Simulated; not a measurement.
# V_Th (−2) in a 80-atom cell of ThCl4 (I4_1/amd), part 2 of 2

One charge state (−2) of a vacancy in ThCl4 (I4_1/amd), run in a cell of 80 host atoms with 1 Th taken out.

Plane-wave PAW DFT, PBEsol; relaxation and single points of a defect supercell at fixed charge in a uniform background.

So far: The structure; Geometry, PBEsol.

## 2. Geometry, PBEsol (continued)

Level of this step: plane-wave PAW DFT, PBEsol; relaxation of all atoms of a supercell at fixed charge in a uniform background; PAW set soft_1.

Relaxation path (22 of 24):

```csv
step,energy less that of the first step (eV),largest force component (eV/Å)
1,0.0000,1.8317
2,-1.1874,1.3167
3,-1.5578,0.3609
4,-1.6129,0.1824
5,-1.5901,0.1914
6,-1.6445,0.0448
8,-1.6552,0.0988
9,-1.6671,0.2272
10,-1.6832,0.3952
11,-1.5947,0.7129
12,-1.7206,0.1050
13,-1.7195,0.3087
14,-1.7293,0.0495
15,-1.7352,0.0839
16,-1.7466,0.1211
17,-1.7749,0.2146
19,-1.8028,0.2218
20,-1.8071,0.0850
21,-1.7912,0.3554
22,-1.8111,0.0258
23,-1.8109,0.0364
24,-1.8120,0.0175
```

Relaxation steps 5, 11, 13, 18, 21, 23 were tried and not accepted.

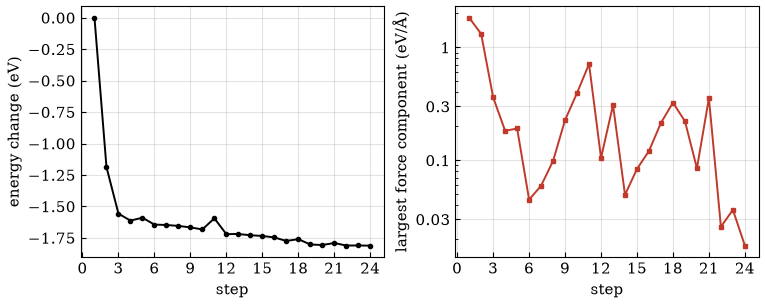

Energy and largest force along the relaxation.

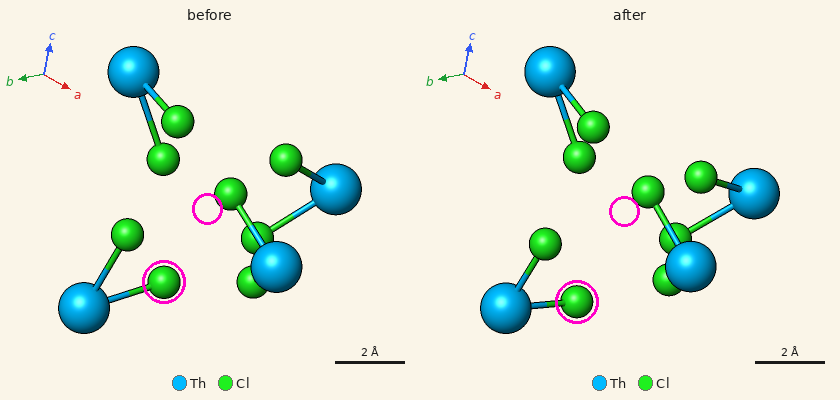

Before and after: the atoms that start within 5 Å of the centre. Cl67, which moves most, is ringed if it is among them. A ring with no atom in it marks the empty centre.

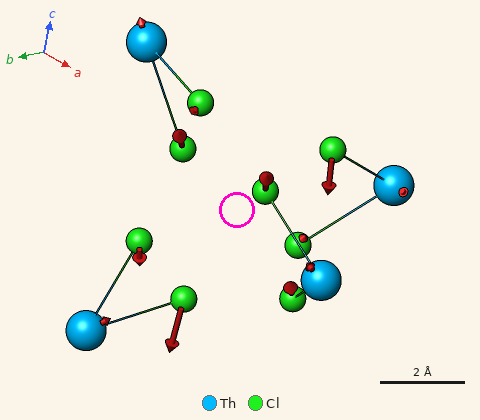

Displacements in the relaxation from the typed sites near the centre, exaggerated, the mean shift taken out; the longest in the cell stands for 0.61 Å. A ring marks the centre wherever it is empty.

The atoms that moved most (Å, from the sites as typed, ahead of the random displacement, the mean shift of all atoms taken out):

```csv
atom,dx,dy,dz,length
Cl67,-0.096,-0.236,0.556,0.612
Cl10,-0.228,-0.091,-0.550,0.602
Cl53,-0.110,-0.135,0.455,0.487
Cl74,-0.131,-0.098,-0.452,0.480
Cl65,-0.056,-0.302,0.062,0.313
Cl23,-0.284,-0.057,-0.069,0.298
Cl70,0.025,0.278,0.029,0.280
Cl9,-0.027,-0.023,0.274,0.276
```

The largest force component ends at 0.0175 eV/Å, within the tolerance of 0.02 eV/Å. The energy fell by 1.81 eV, counted from the randomly displaced start.

The atoms nearest to the centre after the run:

```csv
atom,distance (Å)
Cl53,2.526
Cl74,2.528
Cl9,2.694
Cl48,2.700
Cl14,2.810
Cl75,2.822
Cl10,3.470
Cl67,3.487
```

Among the atoms that came to bonding distance: Cl75–Cl53 2.59 Å (from 3.16); Cl14–Cl74 2.59 Å (from 3.16).

## 3. Levels and charges at this geometry

The energy is taken again at one point at (¼, ¼, ¼), on the same structure. This run also reports how far each state near the gap is spread, and the spin density at the nuclei.

The sampling is now one point at (¼, ¼, ¼).

File qm2_M2.semi/input.yaml:

```yaml
crystal:
  checkpoint: "../qm2_M2.relax_smeared.run"
  host: checkpoint
total_charge: -2
basis:
  ecutwfc: 420
  xc_grid: 2
hamiltonian:
  xc: pbesol
  pseudopotentials: { kind: paw, paw: { folder: soft_1 }, xc_functional: pbe }
kpoints:
  mp_grid: { grid: [1, 1, 1], shift: [0.25, 0.25, 0.25] }
magnetization:
  spin_polarized: true
  initial_magnetization: 2
  spin_locking: { lock_magnetization: hard }
scf:
  occupations: { method: fermi_dirac, width: 0.01 }
  max_iter: 100
output:
  forces: true
  charged_corrections:
    epsilon: [4.05, 4.05, 3.65]
    static_epsilon: [11.69, 11.69, 6.61]
    defect_position: [0.5, 0.5, 0.5]
  eigenvalues: true
  eigenstates: { localisation: true }
  populations: true
  efg: {}
  write_density: true
  write_potential: true
  volumetric_format: npy
checkpoint:
  read: "../qm2_M2.relax_smeared.run"
  write: "../qm2_M2.semi.run"
  compress: false
  write_wavefunctions: false
  write_every: 100000
```

On the command line:

```sh
> dft run input.yaml --threads 8 --pin off --max-ram 17899MiB --backend cpu --events-out ev --progress --plain --runs-dir out
```

Numbers of over 12 decimals in the logs are rounded to 6 here.

What it wrote:

```text
[...]
crystal.checkpoint: the structure is that of <dir>, a `relax` run, at its step 24: its result, under pbesol at a charge of -2 e; 79 atoms read, 0 with a starting moment; crystal.structure_sha256 for this input is
Th: projections on atomic orbitals take those of the free atom [Xe 4f14 5d10] 5f0 6s2 6p6 6d2 7s2, of charge +0.00 (hamiltonian.pseudopotentials.projection_atoms); [...]
Th: output.efg is read without spin–orbit coupling, which moves field gradients at and beside such atoms by some per cent and up to a factor of two; PAW files take it under magnetization.noncollinear and magnetization.spin_orbit
[...]
Crystal: 79 atoms, lattice volume = 2140.224 Å³
Basis set: ecut = 420 eV, 41909 PW (Γ), exchange–correlation on 192×192×192 points (8 copies of the dense FFT grid, shifted against one another)
Bands: 395, of which v1, the nominal top of the filled ones, is band 315 counted from 1 (314 counted from 0)
Symmetry: 1 space group operations
[...]
k-points: 1
[...]
Stability of the state it starts from, as read at its close in the collinear treatment: not read negative (Ritz values of 1 − χ₀K, real part plus size of imaginary part, from 1.0 to 1.0, by its mixing steps under no symmetry); [...]
Starting moments: Σ|m| = 2 μB on 79 of 79 sites; this step starts from the density that it was given
[...]
iter 1 solved again at ethr=8.33e-7 eV; its pass at ethr=3.10e-3 eV (dr2=5.25e-3 eV) is discarded
[...]
SCF iter   6: F=-263967.463427 eV  HF=-263967.463427 eV  |F-HF|=1.51e-9  |Δ(HF+E_count)|=   1.17e-7  Δρ=4.50e-7 (↑4.29e-7 ↓4.50e-7)  dr2=3.37e-8  dr2_m=4.37e-11  M=2.000 μB ∫|m|=2.157 μB  ethr=1.59e-11  ⟨swp⟩=12.0  Hψ=5363  notcnv=0
SCF 1 converged in 6 iterations: F = -263967.463427 eV  dr2 = 3.37e-8
[...]
SCF converged after 6 iterations
[...]
Magnetization: 2.0000 μB (316.0000 up, 314.0000 down)
Absolute magnetization: 2.1588 μB (∫|ρ↑−ρ↓|, with the PAW one-centre terms)
[...]
Per-site moments (μB) at R_I (Å): [(-4.969234378418393e-5, 1.052160), (0.000108723, 1.093948), (0.00108769, 1.087632), [... 76 left out ...]
Free energy (F): -263967.463427 eV
[...]
Internal energy: -263967.463427 eV  (E = F + TS)
E sigma→0 (E₀):  -263967.463427 eV
Fermi energy:    4.567212 (↑ 5.918953, ↓ 4.562952) eV
[...]
--- Forces (eV/Å), atoms counted from 1 ---
  atom   1  Th    -0.01479091    -0.00543816    -0.00930285
  atom   2  Th    -0.00776423    -0.00055168     0.00173197
  [... 6 atoms left out ...]
  atom   9  Cl    -0.00155027     0.00438728     0.00028848
  atom  10  Cl     0.01280700    -0.00118582     0.00855572
  [... 3 atoms left out ...]
  atom  14  Cl    -0.00740630     0.00129962    -0.01457537
  [... 6 atoms left out ...]
  atom  21  Th    -0.00303267    -0.02204923     0.00536056
  [... 26 atoms left out ...]
  atom  48  Cl     0.00455649    -0.00048389    -0.00824409
  [... 4 atoms left out ...]
  atom  53  Cl     0.00911592     0.00623856    -0.00286947
  [... 13 atoms left out ...]
  atom  67  Cl    -0.00142306     0.02556543     0.00053673
  [... 6 atoms left out ...]
  atom  74  Cl     0.00741899     0.00213252     0.00441976
  atom  75  Cl    -0.00095440    -0.00244881     0.00367517
  [... 4 atoms left out ...]
  max |Σ_I F_I| component: 2.81e-5 eV/Å
--- PAW observables at the nuclei: V_zz in 10²¹ V/m², potentials from the cell's mean, atoms counted from 1 ---
  atom   1  Th V_zz =   -22.461092   η = 0.1407   by run symmetry: allowed
            electrostatic potential = -20443.987578 V   contact ρ = 40617935.337162 e/Å³   contact ρ_s (e/Å³): all electrons +0.014628, valence +0.012841
  [... 14 lines on atoms farther from the defect left out ...]
  atom   9  Cl V_zz =    -3.323748   η = 0.8828   by run symmetry: allowed
[...]
atom  10  Cl V_zz =    -3.443207   η = 0.5577   by run symmetry: allowed
[...]
atom  14  Cl V_zz =   +20.704604   η = 0.3187   by run symmetry: allowed
[...]
atom  21  Th V_zz =   -22.475883   η = 0.1308   by run symmetry: allowed
[...]
atom  48  Cl V_zz =    -3.347391   η = 0.8771   by run symmetry: allowed
[...]
atom  53  Cl V_zz =   +21.711715   η = 0.4157   by run symmetry: allowed
[...]
atom  67  Cl V_zz =    -3.443764   η = 0.5475   by run symmetry: allowed
[...]
atom  74  Cl V_zz =   +21.750172   η = 0.4162   by run symmetry: allowed
[...]
atom  75  Cl V_zz =   +20.743210   η = 0.3185   by run symmetry: allowed
[...]
F Makov-Payne    = n/a  (the rows are of the electrons' constant alone; dft place-levels tells what screens the charge)
[...]
--- Band table (eV) ---
[...]
--- Löwdin populations: 79 sites ---
  site symbol       q [e]    m [muB]
     0     Th     11.3425    -0.0003
     1     Th     11.3081     0.0002
  [... 6 atoms left out ...]
     8     Cl      7.2172     0.0036
     9     Cl      7.2136     0.0029
  [... 3 atoms left out ...]
    13     Cl      7.0386     0.4656
  [... 6 atoms left out ...]
    20     Th     11.3442    -0.0003
  [... 26 atoms left out ...]
    47     Cl      7.2171     0.0037
  [... 4 atoms left out ...]
    52     Cl      7.0411     0.4949
  [... 13 atoms left out ...]
    66     Cl      7.2131     0.0028
  [... 6 atoms left out ...]
    73     Cl      7.0411     0.4960
    74     Cl      7.0391     0.4661
  [... 4 atoms left out ...]
  spilling = 0.003239 (of n_electrons = 630.000000)
```

Wall time 76 s (8 threads of Arm Neoverse V2, shared host); peak memory 7.6 GiB.

Reading the cycles: dr2 is the Hartree energy of the density residual (eV), the measure of convergence; HF is the Harris–Foulkes estimate of the energy, which meets the free energy F at convergence.

Under PBEsol at one point at (¼, ¼, ¼) the largest force component on this structure is 0.03 eV/Å.

States next to the filling edge at the first k-point, on the run's own zero (eigenstates.tsv). The participation number counts the atoms that a state is spread over, of 79; bands count from 0.

```csv
spin,band,energy (eV),occupation,participation,largest share on,share
down,308,3.730,1.00,16.7,Cl48,0.11
down,309,3.811,1.00,7.6,Cl48,0.22
down,310,3.854,1.00,11.9,Cl9,0.17
down,311,3.945,1.00,4.0,Cl9,0.36
down,312,4.262,1.00,5.6,Cl9,0.24
down,313,4.343,1.00,5.1,Cl48,0.28
down,314,4.783,0.00,4.7,Cl53,0.28
down,315,4.814,0.00,4.7,Cl74,0.28
down,316,7.497,0.00,6.0,Th12,0.34
down,317,7.508,0.00,6.4,Th12,0.28
down,318,7.519,0.00,9.7,Th12,0.18
up,310,3.843,1.00,12.6,Cl9,0.17
up,311,3.899,1.00,9.0,Cl75,0.17
up,312,3.920,1.00,7.3,Cl74,0.20
up,313,3.959,1.00,7.1,Cl9,0.25
up,314,4.256,1.00,5.6,Cl9,0.23
up,315,4.346,1.00,5.2,Cl48,0.28
up,316,7.497,0.00,6.0,Th12,0.34
up,317,7.507,0.00,6.4,Th12,0.28
up,318,7.518,0.00,9.7,Th12,0.19
up,319,7.521,0.00,6.5,Th12,0.31
up,320,7.526,0.00,6.5,Th12,0.33
```

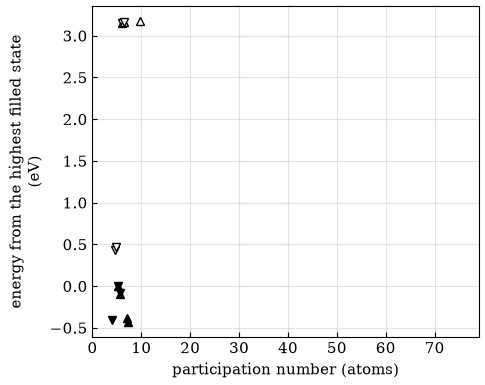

States next to the filling edge at the first k-point: energy against spread. Filled marks are occupied, open marks empty; triangles up and down are the spins.

Under PBEsol at one point at (¼, ¼, ¼), the highest filled state is spin up, spread over 5 of 79 atoms, and the lowest empty one, 0.44 eV above it, is spin down, spread over 5 of 79 atoms.

Valence electrons by atom (Löwdin), nearest atoms first, with the excess over far atoms of the same element, which can also hold differences between inequivalent host sites (the log counts sites from 0):

```csv
atom,distance from the centre (Å),electrons,excess
Cl53,2.53,7.041,-0.126
Cl74,2.53,7.041,-0.126
Cl9,2.69,7.217,0.050
Cl48,2.70,7.217,0.050
Cl14,2.81,7.039,-0.129
Cl75,2.82,7.039,-0.128
Cl10,3.47,7.214,0.046
Cl67,3.49,7.213,0.046
```

The largest moments in the atoms' spheres: Cl74 0.41, Cl53 0.41, Cl75 0.39, Cl14 0.39, Cl77 0.01, Cl59 0.01 μB.

Isotropic hyperfine couplings from the contact spin densities (Fermi contact term with core polarisation, no dipolar part), the largest:

```csv
atom,isotope,distance from the centre (Å),contact spin density (e/Å³),A (MHz)
Cl74,35Cl,2.53,0.630,20.5
Cl53,35Cl,2.53,0.627,20.4
Cl14,35Cl,2.81,0.603,19.6
Cl75,35Cl,2.82,0.596,19.4
Th71,229Th,4.73,-0.782,-8.3
Th31,229Th,4.72,-0.782,-8.3
Cl77,35Cl,5.76,0.0912,3.0
Cl59,35Cl,5.77,0.0898,2.9
Cl7,35Cl,5.33,0.0636,2.1
Cl70,35Cl,5.34,0.0623,2.0
```

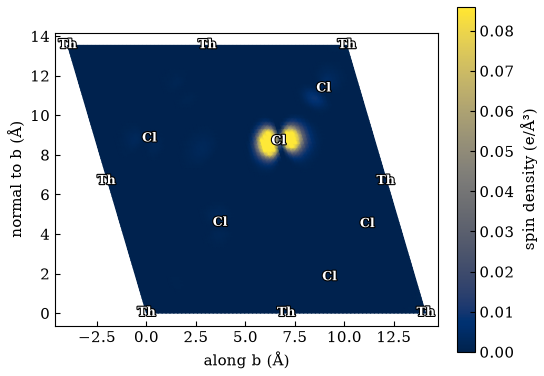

Spin density in the bc plane at fractional x = 0.500, through the centre, with atoms of Th and Cl within 0.45 Å of it.

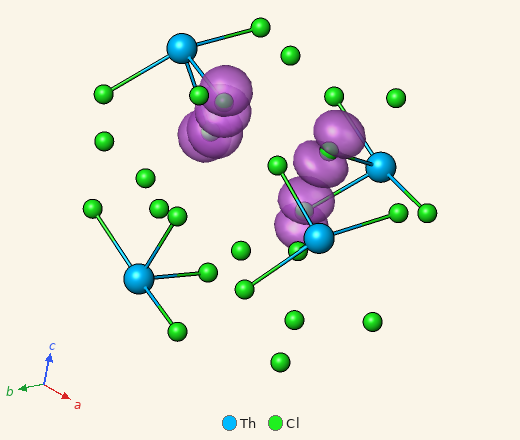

Surface of spin density = 0.036 e/Å³, which holds about 70 % of the integral of its size. Atoms within 5.5 Å of the centre are drawn. Bonds to atoms that aren't drawn are left out.

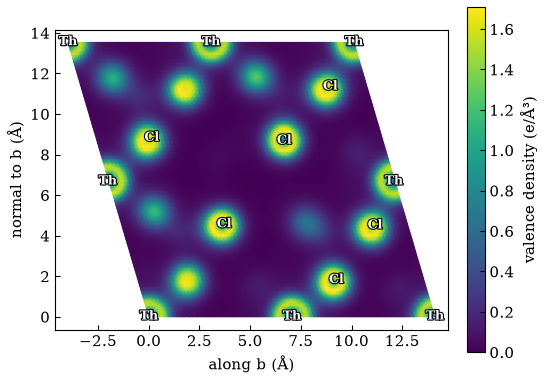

Valence density in the bc plane at fractional x = 0.500, through the centre, with atoms of Th and Cl within 0.45 Å of it. It is the smooth field of the valence electrons, not physical close to the nuclei.

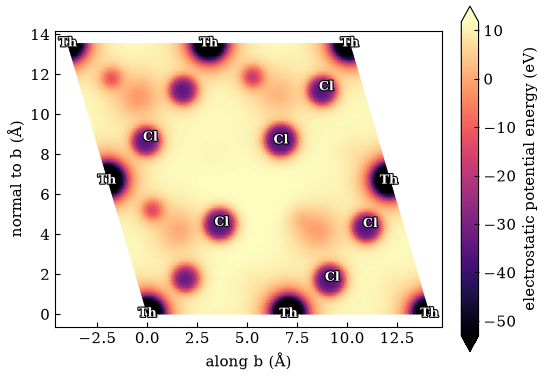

Electrostatic potential energy in the bc plane at fractional x = 0.500, through the centre, with atoms of Th and Cl within 0.45 Å of it. With pseudopotentials it is smooth inside the atoms' cores, unlike the true potential.

## 4. Outcome

| Item | Value |
| --- | --- |
| charge | −2 |
| total moment | 2.00 μB, locked in the input |
| energy gained in the first finished relaxation of this state as set up | 1.81 eV, from the randomly displaced start |
| largest displacement from the ideal sites | 0.61 Å |
| atoms nearest to the centre | Cl 2.53, Cl 2.53, Cl 2.69, Cl 2.70, Cl 2.81, Cl 2.82 Å |
| highest filled state at the first k-point | spin up, spread over 5 of 79 atoms |
| lowest empty state at the first k-point | 0.44 eV above it, spin down, spread over 5 of 79 atoms |
| largest moment in an atom's sphere | 0.41 μB on Cl74, 2.5 Å from the centre; 3 others come within a tenth of that |
| largest contact hyperfine coupling | 20 MHz (35Cl, Cl74) |

In words: At charge −2 the cell relaxes by 1.81 eV from its start (a figure that depends in part on that start) in its first finished relaxation; after the last one (PBEsol) atoms stand up to 0.61 Å from the ideal sites; at the first k-point the highest filled state is spread over 5 of 79 atoms and the lowest empty one lies 0.44 eV above it. The energy fell by 1.812 eV from the randomly displaced start; against the sites as typed, Cl67 ends farthest off, by 0.61 Å, once the mean shift is taken out. Fixed occupations did not converge here, and a width of 0.01 eV did. Limits: one k-point off the zone centre stands for the whole zone; PBEsol makes the gap too small and tends to spread out bound carriers; spin–orbit coupling, which can matter with heavy atoms, is left out.

[Logs are printed without paths, hosts, clocks, repeated set-up lines and the standing remarks that a program may print on its own settings, such as how far it seeks lower states.]

[Hosts, paths, dates, database ids (printed as entryN), source tags and the programs' standing remarks are cut or masked in the printed files.]

[A defect's name tells the site on which it was built; relaxed atoms can leave that site.]

[For some hosts the program warned that the k-mesh of the response run may be too coarse for force constants and the static dielectric constant; such warnings are not shown here.]
